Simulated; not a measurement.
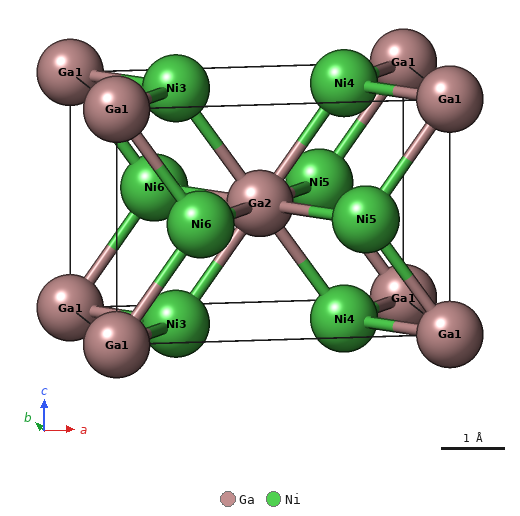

Fig. 1: The input geometry (ball-and-stick view of the cell of the calculation, seen slightly off an axis; atoms are numbered from 1 in the order of the input). An atom can appear more than once, as a periodic image. Near neighbours in the periodic cell (some may lie outside the picture): Ga has 8 Ni at 2.33 to 2.34 Å; Ni has 4 Ga at 2.33 to 2.34 Å.

## GaNi2: geometry relaxation (part 1 of 2)

The run: geometry relaxation of GaNi2 (Immm, 6 atoms in the cell). Method and program: DFT PBEsol, scalar-relativistic, plane waves, PAW, no spin polarisation.

The structure was made by swapping elements on the sites of another compound; it need not be a known phase. It belongs to a series of runs on one base structure; here: B -> Ga, Pd -> Ni on all its sites, cell and atoms relaxed. Figures and captions count atoms from 1; the log counts them from 0 in places.

The program's output:
```
Warning: the atoms were moved onto the symmetric positions of the space group found under crystal.symmetry.tolerance 1.0e-5 (fractional; no operation is sought that the atoms, as they stand in a round, miss by more than twice it, and no atom is moved by as much as it), and the run uses the moved positions. Before a round's move an operation carried an atom to 2.10e-5 Å from where it should land, the largest such distance. Atom 2 (counting from 0) moved farthest, by 1.05e-5 Å; the longest move in fractions of the cell, of whichever atom, is 0.27 of the tolerance, in 1 round. To run the atoms as typed, lower crystal.symmetry.tolerance until the operations that they miss are no longer found, or set crystal.symmetry.detect: false (a key that needs symmetry detection or time reversal refuses this as the deck is read). The positions used, in the order of the run's atom list: position: [0.0, 0.0, 0.0]; position: [0.5, 0.5, 0.5]; position: [0.2477261064, 0.5, 0.0]; position: [0.7522738936, 0.5, 0.0]; position: [0.7477261064, 4.071941487335598e-17, 0.5]; position: [0.2522738936, 1.0, 0.5];
Engine: dft, x86_64-unknown-linux-gnu
Pseudopotentials: kind: paw
Pseudopotential: Ga, paw, valence charge 13, recommended cutoff 420 eV (normal), Ga.paw
Pseudopotential: Ni, paw, valence charge 18, recommended cutoff 420 eV (normal), Ni.paw
Functional definition: PBEsol
  exchange = pbesol_x
  correlation = pbesol_c
Crystal: 6 atoms, lattice volume = 78.633 Å³
Basis set: ecut = 420 eV, 1507 PW (Γ), exchange–correlation on 80×54×54 points (8 copies of the dense FFT grid, shifted against one another)
Bands: 59, of which v1, the nominal top of the filled ones, is band 49 counted from 1 (48 counted from 0)
Symmetry: 16 space group operations
Space group: Immm (ITA 71), of the structure as read, at distance tolerance 4.3e-5 Å
k-points: 180 of 800
Non-local potential: Ga, projectors of the file, l = 0: 2, l = 1: 2, l = 2: 3, l = 3: 1
Non-local potential: Ni, projectors of the file, l = 0: 3, l = 1: 2, l = 2: 3, l = 3: 1
PAW form: soft (Blöchl's): semilocal exchange-correlation on the pseudo side does not see the compensation charge
PAW frozen core: Ga, regenerated for the run's functional, and the local potential with it (the file was generated under x = pbe(κ = 0.804, μ = 0.2195149727645171), c = pbe(β = 0.06672455060314922))
PAW frozen core: Ni, regenerated for the run's functional, and the local potential with it (the file was generated under x = pbe(κ = 0.804, μ = 0.2195149727645171), c = pbe(β = 0.06672455060314922))
PAW one-centre angular grid: Ga, 590 points (default); XC on 64 Gauss nodes
PAW one-centre angular grid: Ni, 590 points (default); XC on 64 Gauss nodes
Initial density: superposition of atomic densities (neutral atoms: chi_scale 0, normalization atom), corrected by the library's trained network
Initial wavefunctions: pseudopotential atomic-orbital guess
Functional: x = pbesol(κ = 0.804, μ = 0.12345679012345678), c = pbesol(β = 0.046)
SCF iter   1: F=—  HF=-30706.618454 eV  |F-HF|=—  |Δ(HF+E_count)|=         —  Δρ=2.45e-2  dr2=2.84e-1  ethr=1.77e-3  ⟨swp⟩=5.9  Hψ=36312  notcnv=0  defer=119
preconditioner: auto → LDOS  [metal: Δε(μ)=0.020 eV  Ē_g=11.056 eV  σ=0.100 eV  W_gap=0.11  n_scr=28 (ndim 8)  ℏωp=34.0 eV  f_vac=0.025  D(μ)=2.74/eV (n_scr^D=20)  β→1.0]
SCF iter   2: F=—  HF=-30706.833177 eV  |F-HF|=—  |Δ(HF+E_count)|=   2.15e-1  Δρ=5.99e-2  dr2=1.62e0  ethr=2.90e-4  ⟨swp⟩=3.0  Hψ=22790  notcnv=0  defer=813  recentre
SCF iter   3: F=—  HF=-30706.577150 eV  |F-HF|=—  |Δ(HF+E_count)|=   2.56e-1  Δρ=2.99e-3  dr2=4.54e-3  ethr=2.90e-4  ⟨swp⟩=2.8  Hψ=20560  notcnv=0  defer=813
SCF iter   4: F=—  HF=-30706.576614 eV  |F-HF|=—  |Δ(HF+E_count)|=   5.36e-4  Δρ=5.17e-4  dr2=1.18e-4  ethr=4.63e-6  ⟨swp⟩=2.0  Hψ=15367  notcnv=0  defer=804
SCF iter   5: F=—  HF=-30706.576567 eV  |F-HF|=—  |Δ(HF+E_count)|=   4.71e-5  Δρ=2.10e-4  dr2=1.95e-5  ethr=1.20e-7  ⟨swp⟩=2.0  Hψ=16311  notcnv=0  defer=804
SCF iter   6: F=—  HF=-30706.576571 eV  |F-HF|=—  |Δ(HF+E_count)|=   3.95e-6  Δρ=2.45e-5  dr2=2.94e-7  ethr=1.99e-8  ⟨swp⟩=2.6  Hψ=15886  notcnv=0  defer=804
SCF iter   7: F=-30706.576571 eV  HF=-30706.576571 eV  |F-HF|=6.89e-9  |Δ(HF+E_count)|=   6.55e-8  Δρ=4.33e-6  dr2=1.02e-8  ethr=1.02e-10  ⟨swp⟩=9.7  Hψ=49558  notcnv=0
SCF 1 converged in 7 iterations: F = -30706.576571 eV  dr2 = 1.02e-8
  greatest PAW one-centre occupation: 1.001 electrons in one spin orbital (limit 2), on the Ni atom at site 5 (counted from 0), in its partial waves of l = 1
relax step   1: F+E_penalty+E_count = -30706.57657104 eV  Δ(F+E_penalty+E_count) = +0.000e0 eV  max|allowed force component| = 1.355e-3 eV/Å  Δτ_max = 0.0000 Å  P = +0.116 GPa  Ω = 78.633 Å³  (7 SCF iters, dr2 threshold 1.00e-7 eV, accepted)
Crystal: 6 atoms, lattice volume = 78.666 Å³
Basis set: ecut = 420 eV, 1511 PW (Γ), exchange–correlation on 80×54×54 points (8 copies of the dense FFT grid, shifted against one another)
Initial density: handed on by an earlier stage of this run
Initial wavefunctions: those handed on with the density
iter 1 solved again at ethr=9.45e-9 eV; its pass at ethr=3.10e-3 eV (dr2=9.26e-6 eV) is discarded
SCF iter   1: F=—  HF=-30706.576793 eV  |F-HF|=—  |Δ(HF+E_count)|=         —  Δρ=1.67e-4  dr2=6.18e-6  ethr=9.45e-9  ⟨swp⟩=3.0  Hψ=51166  notcnv=0
preconditioner: auto → LDOS  [metal: Δε(μ)=0.011 eV  Ē_g=11.099 eV  σ=0.100 eV  W_gap=0.06  n_scr=28 (ndim 8)  ℏωp=34.0 eV  f_vac=0.023  D(μ)=2.62/eV (n_scr^D=20)  β→1.0]
SCF iter   2: F=—  HF=-30706.576796 eV  |F-HF|=—  |Δ(HF+E_count)|=   3.66e-6  Δρ=6.04e-5  dr2=2.38e-6  ethr=6.31e-9  ⟨swp⟩=2.0  Hψ=19459  notcnv=0
SCF iter   3: F=—  HF=-30706.576796 eV  |F-HF|=—  |Δ(HF+E_count)|=   7.86e-7  Δρ=3.84e-5  dr2=6.72e-7  ethr=2.43e-9  ⟨swp⟩=2.0  Hψ=16470  notcnv=0
SCF iter   4: F=-30706.576795 eV  HF=-30706.576796 eV  |F-HF|=1.88e-7  |Δ(HF+E_count)|=   9.13e-8  Δρ=1.99e-5  dr2=1.89e-7  ethr=3.65e-10  ⟨swp⟩=6.2  Hψ=47741  notcnv=0
SCF 2 converged in 4 iterations: F = -30706.576795 eV  dr2 = 1.89e-7
relax step   2: F+E_penalty+E_count = -30706.57679534 eV  Δ(F+E_penalty+E_count) = -2.243e-4 eV  max|allowed force component| = 5.116e-3 eV/Å  Δτ_max = 0.0012 Å  P = +0.053 GPa  Ω = 78.666 Å³  energy of the carried Pulay correction = -1.124e-5 eV  (4 SCF iters, dr2 threshold 3.57e-7 eV, accepted)
Crystal: 6 atoms, lattice volume = 78.659 Å³
Basis set: ecut = 420 eV, 1523 PW (Γ), exchange–correlation on 80×54×54 points (8 copies of the dense FFT grid, shifted against one another)
iter 1 solved again at ethr=1.15e-6 eV; its pass at ethr=3.10e-3 eV (dr2=1.13e-3 eV) is discarded
SCF iter   1: F=—  HF=-30706.577830 eV  |F-HF|=—  |Δ(HF+E_count)|=         —  Δρ=1.69e-3  dr2=1.12e-3  ethr=1.15e-6  ⟨swp⟩=2.2  Hψ=54519  notcnv=0
preconditioner: auto → LDOS  [metal: Δε(μ)=0.016 eV  Ē_g=11.098 eV  σ=0.100 eV  W_gap=0.09  n_scr=28 (ndim 8)  ℏωp=34.0 eV  f_vac=0.023  D(μ)=2.64/eV (n_scr^D=20)  β→1.0]
SCF iter   2: F=—  HF=-30706.577740 eV  |F-HF|=—  |Δ(HF+E_count)|=   8.96e-5  Δρ=7.18e-4  dr2=5.68e-4  ethr=1.14e-6  ⟨swp⟩=2.0  Hψ=18490  notcnv=0
SCF iter   3: F=—  HF=-30706.577517 eV  |F-HF|=—  |Δ(HF+E_count)|=   2.24e-4  Δρ=1.01e-4  dr2=2.57e-6  ethr=5.79e-7  ⟨swp⟩=2.0  Hψ=14741  notcnv=0
SCF iter   4: F=—  HF=-30706.577524 eV  |F-HF|=—  |Δ(HF+E_count)|=   7.10e-6  Δρ=2.69e-5  dr2=3.10e-7  ethr=1.70e-10  ⟨swp⟩=7.9  Hψ=55268  notcnv=0
SCF iter   5: F=—  HF=-30706.577524 eV  |F-HF|=—  |Δ(HF+E_count)|=   1.09e-7  Δρ=4.34e-5  dr2=8.72e-7  ethr=1.70e-10  ⟨swp⟩=6.0  Hψ=47771  notcnv=0  recentre
SCF iter   6: F=-30706.577524 eV  HF=-30706.577524 eV  |F-HF|=2.31e-8  |Δ(HF+E_count)|=   1.26e-7  Δρ=8.05e-6  dr2=2.77e-8  ethr=1.70e-10  ⟨swp⟩=3.2  Hψ=43399  notcnv=0
SCF 3 converged in 6 iterations: F = -30706.577524 eV  dr2 = 2.77e-8
relax step   3: F+E_penalty+E_count = -30706.57752369 eV  Δ(F+E_penalty+E_count) = -7.284e-4 eV  max|allowed force component| = 6.600e-4 eV/Å  Δτ_max = 0.0123 Å  P = +0.069 GPa  Ω = 78.659 Å³  energy of the carried Pulay correction = -7.622e-6 eV  (6 SCF iters, dr2 threshold 1.66e-7 eV, accepted)
Crystal: 6 atoms, lattice volume = 78.693 Å³
iter 1 solved again at ethr=1.02e-8 eV; its pass at ethr=3.10e-3 eV (dr2=9.99e-6 eV) is discarded
SCF iter   1: F=—  HF=-30706.577527 eV  |F-HF|=—  |Δ(HF+E_count)|=         —  Δρ=1.44e-4  dr2=7.07e-6  ethr=1.02e-8  ⟨swp⟩=3.0  Hψ=50595  notcnv=0
preconditioner: auto → LDOS  [metal: Δε(μ)=0.021 eV  Ē_g=11.096 eV  σ=0.100 eV  W_gap=0.12  n_scr=28 (ndim 8)  ℏωp=34.0 eV  f_vac=0.023  D(μ)=2.64/eV (n_scr^D=20)  β→1.0]
SCF iter   2: F=—  HF=-30706.577531 eV  |F-HF|=—  |Δ(HF+E_count)|=   3.98e-6  Δρ=6.12e-5  dr2=3.47e-6  ethr=7.22e-9  ⟨swp⟩=2.0  Hψ=18525  notcnv=0
SCF iter   3: F=—  HF=-30706.577529 eV  |F-HF|=—  |Δ(HF+E_count)|=   1.30e-6  Δρ=2.41e-5  dr2=2.45e-7  ethr=3.54e-9  ⟨swp⟩=2.0  Hψ=15884  notcnv=0
SCF iter   4: F=—  HF=-30706.577529 eV  |F-HF|=—  |Δ(HF+E_count)|=   3.63e-9  Δρ=2.27e-5  dr2=2.35e-7  ethr=2.50e-10  ⟨swp⟩=2.2  Hψ=17801  notcnv=0
SCF iter   5: F=—  HF=-30706.577529 eV  |F-HF|=—  |Δ(HF+E_count)|=   3.06e-8  Δρ=9.06e-6  dr2=3.61e-8  ethr=2.40e-10  ⟨swp⟩=1.0  Hψ=10622  notcnv=0
SCF iter   6: F=-30706.577529 eV  HF=-30706.577529 eV  |F-HF|=3.47e-9  |Δ(HF+E_count)|=   6.90e-9  Δρ=2.70e-6  dr2=3.44e-9  ethr=2.76e-11  ⟨swp⟩=4.2  Hψ=37962  notcnv=0
SCF 4 converged in 6 iterations: F = -30706.577529 eV  dr2 = 3.44e-9
relax step   4: F+E_penalty+E_count = -30706.57752931 eV  Δ(F+E_penalty+E_count) = -5.617e-6 eV  max|allowed force component| = 6.702e-5 eV/Å  Δτ_max = 0.0010 Å  P = +0.003 GPa  Ω = 78.693 Å³  energy of the carried Pulay correction = -1.993e-5 eV  (6 SCF iters, dr2 threshold 2.70e-8 eV, accepted)
Initial wavefunctions: pseudopotential atomic-orbital guess (no wavefunctions were taken with the density)
iter 1 solved again at ethr=1.46e-7 eV; its pass at ethr=3.10e-3 eV (dr2=1.43e-4 eV) is discarded
SCF iter   1: F=—  HF=-30706.577465 eV  |F-HF|=—  |Δ(HF+E_count)|=         —  Δρ=2.80e-4  dr2=1.28e-6  ethr=1.46e-7  ⟨swp⟩=3.4  Hψ=65609  notcnv=0
preconditioner: auto → LDOS  [metal: Δε(μ)=0.021 eV  Ē_g=11.095 eV  σ=0.100 eV  W_gap=0.12  n_scr=28 (ndim 8)  ℏωp=34.0 eV  f_vac=0.023  D(μ)=2.64/eV (n_scr^D=20)  β→1.0]
SCF iter   2: F=—  HF=-30706.577546 eV  |F-HF|=—  |Δ(HF+E_count)|=   8.10e-5  Δρ=1.05e-5  dr2=5.44e-8  ethr=1.30e-9  ⟨swp⟩=2.1  Hψ=19154  notcnv=0
SCF iter   3: F=—  HF=-30706.577546 eV  |F-HF|=—  |Δ(HF+E_count)|=   5.13e-8  Δρ=2.93e-5  dr2=3.97e-7  ethr=5.55e-11  ⟨swp⟩=2.0  Hψ=19536  notcnv=0
SCF iter   4: F=—  HF=-30706.577546 eV  |F-HF|=—  |Δ(HF+E_count)|=   5.81e-8  Δρ=7.52e-7  dr2=2.94e-10  ethr=5.55e-11  ⟨swp⟩=2.0  Hψ=19026  notcnv=0
SCF iter   5: F=—  HF=-30706.577546 eV  |F-HF|=—  |Δ(HF+E_count)|=  3.64e-11  Δρ=6.78e-7  dr2=1.98e-10  ethr=1.00e-12  ⟨swp⟩=5.9  Hψ=45856  notcnv=0
SCF iter   6: F=-30706.577546 eV  HF=-30706.577546 eV  |F-HF|=5.09e-11  |Δ(HF+E_count)|=  1.82e-10  Δρ=1.47e-7  dr2=9.19e-12  ethr=1.00e-12  ⟨swp⟩=4.9  Hψ=36194  notcnv=0
SCF 5 converged in 6 iterations: F = -30706.577546 eV  dr2 = 9.19e-12
relax step   5: F+E_penalty+E_count = -30706.57754566 eV  Δ(F+E_penalty+E_count) = -1.635e-5 eV  max|allowed force component| = 6.831e-5 eV/Å  Δτ_max = 0.0000 Å  P = +0.004 GPa  Ω = 78.693 Å³  stress off target by 6.35e-3 GPa  SCF on the basis re-selected at this cell (its energy is not comparable with the rows above)  (6 SCF iters)
```

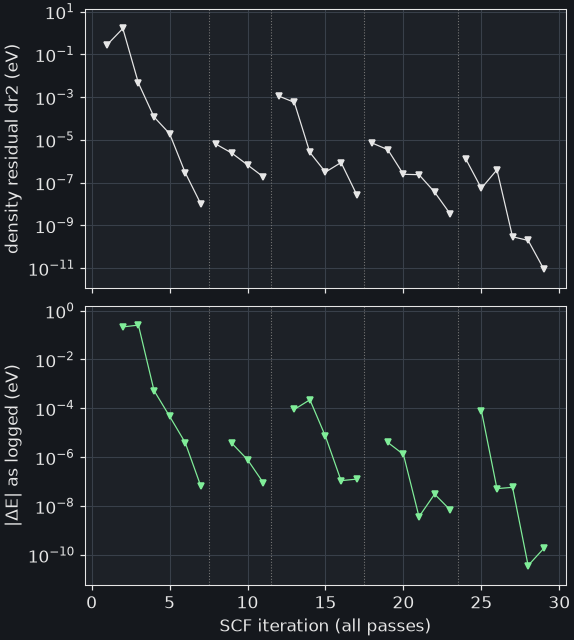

Fig. 2: Convergence of the self-consistent field: density residual dr2 and size of the energy change against the SCF iteration. The dotted lines part the SCF passes of the relaxation: geometry steps, rejected trials and re-solves on a re-selected basis. The 5 passes take 4 to 7 iterations each, 29 in all.

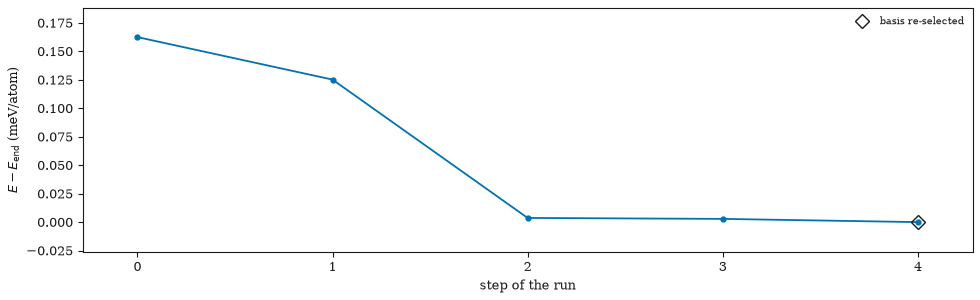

Fig. 3: Progress of the relaxation, step by step (the first geometry is step 0 here and step 1 in the log).

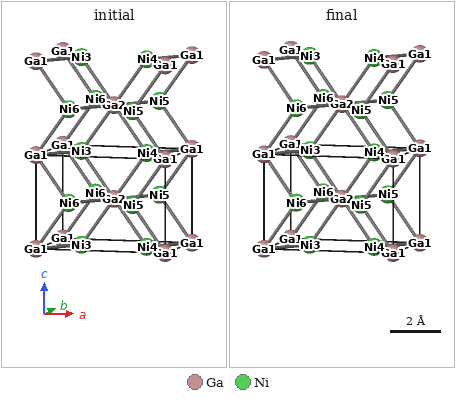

Fig. 4: Before (left) and after (right) the relaxation, at one scale (ball-and-stick view of the cell of the calculation, repeated 1 × 1 × 2, seen slightly off an axis). The energy falls by 0.2 meV per atom in 3 geometry steps. Largest force component: 0.0014 eV/Å at the start, under 0.0001 eV/Å at the end. Pressure: 0.12 GPa at the start and 0.00 GPa at the end. The largest moves relative to the cell, 0.012 Å, are those of Ni3, Ni4, Ni5 and Ni6. Ga stays in place. Cell: a 5.400 → 5.401 Å (0.0 %), b 3.842 → 3.817 Å (−0.6 %), c 3.790 → 3.817 Å (+0.7 %). Volume +0.1 %. The space group (tolerance 0.01 Å) goes from Immm (No. 71) to Fm-3m (No. 225). A last SCF at the same geometry on a re-selected plane-wave basis shifts the energy by next to nothing (0.0 meV per atom). (Atoms are counted from 1 in the order of the input.)

Time and hardware: the PBEsol cell relaxation behind this (6 atoms in its input) took 4 min of wall time on one thread of Intel Xeon Platinum 8259CL (Skylake/Cascade Lake), with a peak memory of 0.88 GiB. Command: `dft run input.yaml --threads 1 --pin off --max-ram 2560MiB --backend cpu --events-out ev --progress --plain --runs-dir out`. The host was shared, and the program was a development build.
